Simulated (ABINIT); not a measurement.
## Beyond one shot: LiTaO3 (R3c)

Wanted: G0W0 and self-consistent gaps of LiTaO3 (R3c), with the cost of the cycles.

Program: ABINIT 10.8.3. Level of theory: LDA and many-body steps on it, plane waves. Results are calculated unless marked as measured.

### Step 1. Set-up

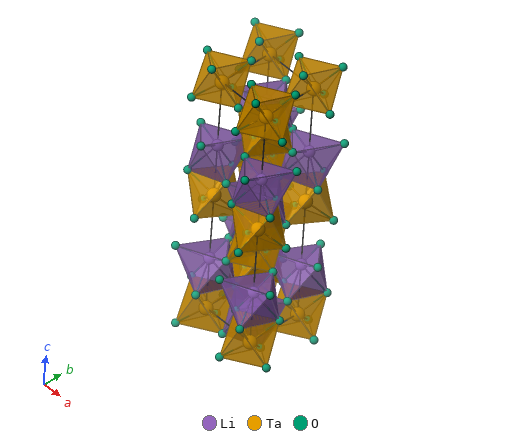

Start, viewed slightly off an axis; lithium purple, tantalum orange, oxygen teal. This picture shows the conventional cell, with its axes. Some periodic images of atoms are drawn too.

The cell and positions come from the Crystallography Open Database and are kept as given unless a step says otherwise. Spin-orbit coupling is left out unless a step names it.

### Step 2. Empty states on the mesh, 2×2×2 mesh, 114 bands

This step: ABINIT 10.8.3; DFT, LDA, plane waves, norm-conserving pseudopotentials.

The sums over transitions need many empty states on a uniform mesh; this step solves for them.

File run.abi:

```
acell 3*1.0 Angstrom
rprim 
  2.576999999999 1.487831643701 4.594333333300
  -2.576999999999 1.487831643701 4.594333333300
  -0.000000000000 -2.975663287402 4.594333333300
ntypat 3
znucl 3 73 8
natom 10
typat 1 1 2 2 3 3 3 3 3 3
xred 
  0.280800000000 0.280800000000 0.280800000000
  0.780800000000 0.780800000000 0.780800000000
  0.000900000000 0.000900000000 0.000900000000
  0.500900000000 0.500900000000 0.500900000000
  0.119270000000 0.363700000000 0.726430000000
  0.726430000000 0.119270000000 0.363700000000
  0.363700000000 0.726430000000 0.119270000000
  0.226430000000 0.863700000000 0.619270000000
  0.863700000000 0.619270000000 0.226430000000
  0.619270000000 0.226430000000 0.863700000000
pp_dirpath "pseudos"
pseudos "Li.upf, Ta.upf, O.upf"
ecut 36
ngkpt 2 2 2
nshiftk 1
shiftk 0 0 0
kptopt 1
chksymbreak 0
iscf -2
irdden 1
istwfk *1
nband 114
nbdbuf 10
tolwfr 1e-09
nstep 60
prtvol 0
indata_prefix "in"
outdata_prefix "out"
tmpdata_prefix "tmp"
```

Run with:

```bash
OMP_NUM_THREADS=1 mpirun -n 4 abinit run.abi > log
```

Numbers of over 12 decimals in the logs are rounded to 6 here.

Output:

```text
.Version 10.8.3 of ABINIT. v10.8.2 released Aug 2026.

 Symmetries : space group R3 c (#161); Bravais hR (rhombohedral)
[... echo of the input left out ...]
== DATASET  1 ==================================================================
-   mpi_nproc: 4, omp_nthreads: 1 (-1 if OMP is not activated)

--- !DatasetInfo
iteration_state: {dtset: 1, }
dimensions: {natom: 10, nkpt: 4, mband: 114, nsppol: 1, nspinor: 1, nspden: 1, mpw: 7372, }
cutoff_energies: {ecut:  36.0, pawecutdg:  -1.0, }
[...]
1.46769    1.51687    1.51687    1.55231    1.57299    1.57299    1.60258    1.60258
   1.60360    1.60750    1.62817    1.62817    1.64267    1.64267    1.65259    1.65259
   1.65262    1.71253
 prteigrs : prtvol=0 or 1, do not print more k-points.

== END DATASET(S) ==============================================================
================================================================================

 -outvars: echo values of variables after computation  --------
            nband         114
             nkpt           4
          spgroup         161
 [... the other variables as echoed above ...]

 Calculation completed.
```

Elapsed: 38 s, on 4 MPI ranks of Arm Neoverse V1, shared host; peak memory 0.41 GiB; 2.5 min of CPU time.

This step gave:

```
gap                                                           : 3.817 eV
k of the valence top                                          : 0, 0, 0
k of the conduction bottom                                    : 0, 0, 0
least direct gap                                              : 3.817 eV
k points computed                                             : 4
lowest point of the top converged band, above the valence top : 38.36 eV
```

On this mesh the gap is 3.817 eV.

The density comes from a self-consistent run that is not shown.

### Step 3. Screening, 2×2×2 mesh, 104 bands, screening to 106.1 eV

The RPA dielectric matrix is built and inverted for each q.

This step: RPA screening on LDA, plane waves, norm-conserving pseudopotentials.

Changes to run.abi since step 2:

```diff
@@ -28,10 +28,11 @@
 chksymbreak 0
-iscf -2
-irdden 1
 istwfk *1
-nband 114
-nbdbuf 10
-tolwfr 1e-09
-nstep 60
-prtvol 0
+occopt 1
+irdwfk 1
+optdriver 3
+nband 104
+ecuteps 3.9
+inclvkb 2
+awtr 1
+symchi 1
 indata_prefix "in"
```

Output:

```text
.Version 10.8.3 of ABINIT. v10.8.2 released Aug 2026.

 Symmetries : space group R3 c (#161); Bravais hR (rhombohedral)
[... echo of the input left out ...]
== DATASET  1 ==================================================================
-   mpi_nproc: 4, omp_nthreads: 1 (-1 if OMP is not activated)

--- !DatasetInfo
iteration_state: {dtset: 1, }
dimensions: {natom: 10, nkpt: 4, mband: 104, nsppol: 1, nspinor: 1, nspden: 1, mpw: 7372, }
cutoff_energies: {ecut:  36.0, pawecutdg:  -1.0, }
electrons: {nelect:   6.80000000E+01, charge:   0.00000000E+00, occopt:   1.00000000E+00, tsmear:   1.00000000E-02, }

 SCREENING: Calculation of the susceptibility and dielectric matrices

 Based on a program developped by R.W. Godby, V. Olevano, G. Onida, and L. Reining.
 Incorporated in ABINIT by V. Olevano, G.-M. Rignanese, and M. Torrent.
.Using double precision arithmetic ; gwpc =  8

[... cell and pseudopotentials left out ...]
--------------------------------------------------------------------------------

 ==== K-mesh for the wavefunctions ====
 Number of points in the irreducible wedge :     4
[... list of points left out ...]
 Together with  6 symmetry operations and time-reversal symmetry
 yields     8 points in the full Brillouin Zone.

 ==== Q-mesh for the screening function ====
 Number of points in the irreducible wedge :     4
[... list of points left out ...]
 Together with  6 symmetry operations and time-reversal symmetry
 yields     8 points in the full Brillouin Zone.

 setmesh: FFT mesh size selected  =    40x   40x   40
          total number of points  =        64000

 vcoul_init : cutoff-mode = AUXILIARY_FUNCTION
 q-points for optical limit:   1
     1)      0.000010    0.000020    0.000030

- screening: taking advantage of time-reversal symmetry
- Maximum band index for partially occupied states nbvw = 34
- Remaining bands to be divided among processors   nbcw = 70
- Number of bands treated by each node ~17

 Number of electrons calculated from density =   68.0000; Expected =   68.0000
 average of density, n =  0.095339
 r_s =    1.3579
 omega_plasma =   29.7845 [eV]

 calculating chi0 at frequencies [eV] :
  1    0.000000E+00    0.000000E+00
  2    0.000000E+00    2.978453E+01

--------------------------------------------------------------------------------
  q-point number  1        q = ( 0.000000, 0.000000, 0.000000) [r.l.u.]
--------------------------------------------------------------------------------
[... chi0 elements left out ...]
 For q-point:  0.000010 0.000020 0.000030
  dielectric constant =   5.2606
  dielectric constant without local fields =   5.6746

  Average fulfillment of the sum rule on Im[epsilon] for q-point    1 :     45.99  [%]
[... wings left out ...]
  q-point number  2        q = ( 0.500000, 0.000000, 0.000000) [r.l.u.]
--------------------------------------------------------------------------------
[... chi0 elements left out ...]
  Average fulfillment of the sum rule on Im[epsilon] for q-point    2 :     54.49  [%]

 [... 2 further q-points ...]
```

It took 41 s on 4 MPI ranks; peak memory 1.7 GiB.

This step gave:

- ε∞ with local fields, on this mesh, along the program's q direction: 5.261
- the same without local fields: 5.675
- plasma frequency: 29.78 eV
- plane waves in the screening matrix: 277

Local fields lower ε∞ by 7 %. On a Γ-centred mesh this coarse the value itself is usually too large, while a short band sum pulls it down.

### Step 4. G0W0

The self-energy is evaluated for the states that the input lists, and the levels follow from it, in one-shot runs by the linearised quasiparticle equation.

This step: G0W0 on LDA, plane waves, norm-conserving pseudopotentials.

Changes to run.abi since step 3:

```diff
@@ -31,8 +31,15 @@
 irdwfk 1
-optdriver 3
+optdriver 4
 nband 104
+gwcalctyp 0
+ecutsigx 36
+symsigma 1
+nkptgw 1
+kptgw 
+  0.0000000000 0.0000000000 0.0000000000
+bdgw 
+  33 36
 ecuteps 3.9
-inclvkb 2
-awtr 1
-symchi 1
+irdscr 1
+ppmodel 1
 indata_prefix "in"
```

Output:

```text
.Version 10.8.3 of ABINIT. v10.8.2 released Aug 2026.

 Symmetries : space group R3 c (#161); Bravais hR (rhombohedral)
[... echo of the input left out ...]
== DATASET  1 ==================================================================
-   mpi_nproc: 4, omp_nthreads: 1 (-1 if OMP is not activated)

--- !DatasetInfo
iteration_state: {dtset: 1, }
dimensions: {natom: 10, nkpt: 4, mband: 104, nsppol: 1, nspinor: 1, nspden: 1, mpw: 7372, }
cutoff_energies: {ecut:  36.0, pawecutdg:  -1.0, }
electrons: {nelect:   6.80000000E+01, charge:   0.00000000E+00, occopt:   1.00000000E+00, tsmear:   1.00000000E-02, }

 SIGMA: Calculation of the GW corrections

 Based on a program developped by R.W. Godby, V. Olevano, G. Onida, and L. Reining.
 Incorporated in ABINIT by V. Olevano, G.-M. Rignanese, and M. Torrent.
.Using double precision arithmetic ; gwpc =  8

[... cell and pseudopotentials left out ...]
--------------------------------------------------------------------------------

 ==== K-mesh for the wavefunctions ====
 Number of points in the irreducible wedge :     4
[... list of points left out ...]
 Together with  6 symmetry operations and time-reversal symmetry
 yields     8 points in the full Brillouin Zone.

 ==== Q-mesh for screening function ====
 Number of points in the irreducible wedge :     4
[... list of points left out ...]
 Together with  6 symmetry operations and time-reversal symmetry
 yields     8 points in the full Brillouin Zone.

 vcoul_init : cutoff-mode = AUXILIARY_FUNCTION
 q-points for optical limit:   1
     1)      0.000010    0.000020    0.000030
 setmesh: FFT mesh size selected  =    60x   60x   60
          total number of points  =       216000

 Number of electrons calculated from density =   68.0000; Expected =   68.0000
 average of density, n =  0.095339
 r_s =    1.3579
 omega_plasma =   29.7845 [eV]

 === KS Band Gaps ===
  >>>> For spin  1
   Minimum direct gap =   3.8169 [eV], located at k-point      :   0.0000  0.0000  0.0000
   Fundamental gap    =   3.8169 [eV], Top of valence bands at :   0.0000  0.0000  0.0000
                                       Bottom of conduction at :   0.0000  0.0000  0.0000
 SIGMA fundamental parameters:
 PLASMON POLE MODEL  1
 number of plane-waves for SigmaX                 7325
 number of plane-waves for SigmaC and W            277
 number of plane-waves for wavefunctions          7325
 number of bands                                   104
 number of independent spin polarizations            1
 number of spinorial components                      1
 number of k-points in IBZ                           4
 number of q-points in IBZ                           4
 number of symmetry operations                       6
 number of k-points in BZ                            8
 number of q-points in BZ                            8
 number of frequencies for dSigma/dE                 9
 frequency step for dSigma/dE [eV]                0.25
 number of omega for Sigma on real axis              0
 max omega for Sigma on real axis  [eV]           0.00
 zcut for avoiding poles [eV]                     0.10

 EPSILON^-1 parameters (SCR file):
 dimension of the eps^-1 matrix on file            277
 dimension of the eps^-1 matrix used               277
 number of plane-waves for wavefunctions          7325
 number of bands                                   104
 number of q-points in IBZ                           4
 number of frequencies                               2
 number of real frequencies                          1
 number of imag frequencies                          1

 matrix elements of self-energy operator (all in [eV])

 Perturbative Calculation

--- !SelfEnergy_ee
iteration_state: {dtset: 1, }
kpoint     : [   0.000,    0.000,    0.000, ]
spin       : 1
KS_gap     :    3.817
QP_gap     :    5.889
Delta_QP_KS:    2.072
data: !SigmaeeData |
     Band     E0 <VxcDFT>   SigX SigC(E0)      Z dSigC/dE  Sig(E)    E-E0       E
       33   3.889 -19.702 -24.396   4.918   0.785  -0.274 -19.526   0.176   4.065
       34   3.889 -19.702 -24.396   4.918   0.785  -0.274 -19.526   0.176   4.065
       35   7.706 -15.956  -9.774  -3.485   0.834  -0.199 -13.708   2.248   9.954
       36   7.706 -15.956  -9.774  -3.485   0.834  -0.199 -13.708   2.248   9.954

== END DATASET(S) ==============================================================
================================================================================

 -outvars: echo values of variables after computation  --------
           etotal      0.0000000000E+00
            nband         104
             nkpt           4
          spgroup         161
 [... the other variables as echoed above ...]

 Calculation completed.
```

Run time: 5.6 s. Hardware: 4 MPI ranks; peak memory 0.84 GiB.

Numbers from this step:

* G0W0 gap on the points computed: 5.889 eV
* starting gap on the mesh: 3.817 eV
* k of the valence top: 0, 0, 0
* k of the conduction bottom: 0, 0, 0
* Z at the valence top: 0.785
* Z at the conduction bottom: 0.834
* least direct G0W0 gap on the computed points: 5.889 eV

The gap on the mesh goes from 3.82 eV to 5.89 eV, a correction of +2.07 eV.

### Step 5. evGW0, cycle 1

This step: evGW0 on LDA, plane waves, norm-conserving pseudopotentials.

Changes to run.abi since step 4:

```diff
@@ -33,10 +33,16 @@
 nband 104
-gwcalctyp 0
+gwcalctyp 10
 ecutsigx 36
 symsigma 1
-nkptgw 1
+nkptgw 4
 kptgw 
   0.0000000000 0.0000000000 0.0000000000
+  0.5000000000 0.0000000000 0.0000000000
+  0.5000000000 0.5000000000 0.0000000000
+  0.5000000000 0.5000000000 0.5000000000
 bdgw 
-  33 36
+  17 46
+  17 46
+  17 46
+  17 46
 ecuteps 3.9
```

Output:

```text
.Version 10.8.3 of ABINIT. v10.8.2 released Aug 2026.

 Symmetries : space group R3 c (#161); Bravais hR (rhombohedral)
[... echo of the input left out ...]
== DATASET  1 ==================================================================
-   mpi_nproc: 4, omp_nthreads: 1 (-1 if OMP is not activated)

--- !DatasetInfo
iteration_state: {dtset: 1, }
dimensions: {natom: 10, nkpt: 4, mband: 104, nsppol: 1, nspinor: 1, nspden: 1, mpw: 7372, }
cutoff_energies: {ecut:  36.0, pawecutdg:  -1.0, }
electrons: {nelect:   6.80000000E+01, charge:   0.00000000E+00, occopt:   1.00000000E+00, tsmear:   1.00000000E-02, }

 SIGMA: Calculation of the GW corrections

 Based on a program developped by R.W. Godby, V. Olevano, G. Onida, and L. Reining.
 Incorporated in ABINIT by V. Olevano, G.-M. Rignanese, and M. Torrent.
.Using double precision arithmetic ; gwpc =  8

[... cell and pseudopotentials left out ...]
--------------------------------------------------------------------------------

 ==== K-mesh for the wavefunctions ====
 Number of points in the irreducible wedge :     4
[... list of points left out ...]
 Together with  6 symmetry operations and time-reversal symmetry
 yields     8 points in the full Brillouin Zone.

 ==== Q-mesh for screening function ====
 Number of points in the irreducible wedge :     4
[... list of points left out ...]
 Together with  6 symmetry operations and time-reversal symmetry
 yields     8 points in the full Brillouin Zone.

 vcoul_init : cutoff-mode = AUXILIARY_FUNCTION
 q-points for optical limit:   1
     1)      0.000010    0.000020    0.000030
 setmesh: FFT mesh size selected  =    60x   60x   60
          total number of points  =       216000

 Number of electrons calculated from density =   68.0000; Expected =   68.0000
[...]
--- !SelfEnergy_ee
iteration_state: {dtset: 1, }
kpoint     : [   0.500,    0.500,    0.000, ]
spin       : 1
KS_gap     :    4.122
QP_gap     :    6.218
Delta_QP_KS:    2.096
data: !SigmaeeData |
     Band     E_DFT   <VxcDFT>   E(N-1)  <Hhartree>   SigX  SigC[E(N-1)]    Z     dSigC/dE  Sig[E(N)]  DeltaE  E(N)_pert E(N)_diago
[...]
--- !SelfEnergy_ee
iteration_state: {dtset: 1, }
kpoint     : [   0.500,    0.500,    0.500, ]
spin       : 1
KS_gap     :    5.473
QP_gap     :    7.587
Delta_QP_KS:    2.114
data: !SigmaeeData |
     Band     E_DFT   <VxcDFT>   E(N-1)  <Hhartree>   SigX  SigC[E(N-1)]    Z     dSigC/dE  Sig[E(N)]  DeltaE  E(N)_pert E(N)_diago
[...]
45    13.782   -18.007    13.782    31.790   -11.238    -3.666     0.827    -0.209   -15.441     2.567    16.349    16.886
       46    13.782   -18.007    13.782    31.790   -11.238    -3.666     0.827    -0.209   -15.441     2.567    16.349    16.886

 New Fermi energy :        2.667058E-01 Ha ,    7.257435E+00 eV

 === QP Band Gaps ===
  >>>> For spin  1
   Minimum direct gap =   6.2892 [eV], located at k-point      :   0.0000  0.0000  0.0000
   Fundamental gap    =   6.2892 [eV], Top of valence bands at :   0.0000  0.0000  0.0000
                                       Bottom of conduction at :   0.0000  0.0000  0.0000

 writing QP data on file : out_QPS

 Convergence of QP corrections
 >>>>> For spin  1 <<<<<
.  kptgw no:  1; Maximum DeltaE = (   0.060   0.000) for band index: 27
.  kptgw no:  2; Maximum DeltaE = (   0.001  -0.000) for band index: 28
.  kptgw no:  3; Maximum DeltaE = (  -0.006  -0.000) for band index: 26
.  kptgw no:  4; Maximum DeltaE = (   0.045  -0.000) for band index: 30

== END DATASET(S) ==============================================================
================================================================================

 -outvars: echo values of variables after computation  --------
           etotal      0.0000000000E+00
            nband         104
             nkpt           4
          spgroup         161
 [... the other variables as echoed above ...]

 Calculation completed.
```

Elapsed: 88 s, on 4 MPI ranks; peak memory 2.7 GiB; 5.9 min of CPU time.

This step gave:

```yaml
quasiparticle_gap_on_the_mesh: 6.289 eV
gap_of_the_density_functional_on_the_mesh: 3.817 eV
k_of_the_valence_top: 0, 0, 0
k_of_the_conduction_bottom: 0, 0, 0
z_at_the_valence_top: 0.785
z_at_the_conduction_bottom: 0.834
least_direct_quasiparticle_gap_on_the_computed_points: 6.289 eV
```

Against G0W0 in ABINIT (2×2×2 mesh, 104 bands, screening to 106.1 eV, Godby-Needs plasmon pole), the gap moves by +0.400 eV. This first cycle still uses the starting levels; it takes the full correction, at all points of the mesh, and its linearised value is 5.889 eV.

### Step 6. evGW0, cycle 2

The corrected levels of the last cycle go back in.

Changes to run.abi since step 5:

```diff
@@ -50,2 +50,3 @@
 ppmodel 1
+irdqps 1
 indata_prefix "in"
```

Output:

```text
.Version 10.8.3 of ABINIT. v10.8.2 released Aug 2026.

 Symmetries : space group R3 c (#161); Bravais hR (rhombohedral)
[... echo of the input left out ...]
== DATASET  1 ==================================================================
-   mpi_nproc: 4, omp_nthreads: 1 (-1 if OMP is not activated)

--- !DatasetInfo
iteration_state: {dtset: 1, }
dimensions: {natom: 10, nkpt: 4, mband: 104, nsppol: 1, nspinor: 1, nspden: 1, mpw: 7372, }
cutoff_energies: {ecut:  36.0, pawecutdg:  -1.0, }
[...]
.  kptgw no:  2; Maximum DeltaE = (   0.037   0.000) for band index: 28
.  kptgw no:  3; Maximum DeltaE = (   0.038   0.000) for band index: 26
.  kptgw no:  4; Maximum DeltaE = (   0.051   0.001) for band index: 27

== END DATASET(S) ==============================================================
================================================================================

 -outvars: echo values of variables after computation  --------
           etotal      0.0000000000E+00
            nband         104
             nkpt           4
          spgroup         161
 [... the other variables as echoed above ...]

 Calculation completed.
```

Elapsed: 88 s, on 4 MPI ranks; peak memory 2.7 GiB.

This step gave:

| Property | Result |
| --- | --- |
| quasiparticle gap on the mesh | 6.151 eV |
| gap of the density functional on the mesh | 3.817 eV |
| k of the valence top | 0, 0, 0 |
| k of the conduction bottom | 0, 0, 0 |
| least direct quasiparticle gap on the computed points | 6.151 eV |

Against the cycle before, the gap moves by −0.138 eV.

### Step 7. evGW0, cycle 3

run.abi is that of step 6.

Output:

```text
.Version 10.8.3 of ABINIT. v10.8.2 released Aug 2026.

 Symmetries : space group R3 c (#161); Bravais hR (rhombohedral)
[... echo of the input left out ...]
== DATASET  1 ==================================================================
-   mpi_nproc: 4, omp_nthreads: 1 (-1 if OMP is not activated)

--- !DatasetInfo
iteration_state: {dtset: 1, }
dimensions: {natom: 10, nkpt: 4, mband: 104, nsppol: 1, nspinor: 1, nspden: 1, mpw: 7372, }
cutoff_energies: {ecut:  36.0, pawecutdg:  -1.0, }
[...]
.  kptgw no:  2; Maximum DeltaE = (  -0.004   0.000) for band index: 28
.  kptgw no:  3; Maximum DeltaE = (  -0.004   0.000) for band index: 27
.  kptgw no:  4; Maximum DeltaE = (  -0.003   0.000) for band index: 30

== END DATASET(S) ==============================================================
================================================================================

 -outvars: echo values of variables after computation  --------
           etotal      0.0000000000E+00
            nband         104
             nkpt           4
          spgroup         161
 [... the other variables as echoed above ...]

 Calculation completed.
```

It took 88 s on 4 MPI ranks; peak memory 2.7 GiB.

This step gave:

```yaml
quasiparticle_gap_on_the_mesh: 6.155 eV
gap_of_the_density_functional_on_the_mesh: 3.817 eV
k_of_the_valence_top: 0, 0, 0
k_of_the_conduction_bottom: 0, 0, 0
least_direct_quasiparticle_gap_on_the_computed_points: 6.155 eV
```

Against the cycle before, the gap moves by +0.004 eV.

[end of part 1 of 3]

[Paths, hosts, dates, memory and timing lines, banners, echoed tables and standing remarks are left out of the program output.]

[Logs are printed without paths, hosts, clocks, repeated set-up lines and the standing remarks that a program may print on its own settings, such as how far it seeks lower states.]

[Runs of the session that timed out or met a known fault of the program may be left out.]

[Hosts, paths, dates, database ids (printed as entryN), source tags and the programs' standing remarks are cut or masked in the printed files.]

[G0W0 gaps are taken among the corrected bands and points alone; a level outside them can change the order at an edge.]

[Where the unnamed code stands beside ABINIT at settings called matched, ABINIT's density can come from a denser mesh and the files from another edition; pairs whose starting gaps differed by over 0.03 eV were left out, so agreement reads better than it is.]
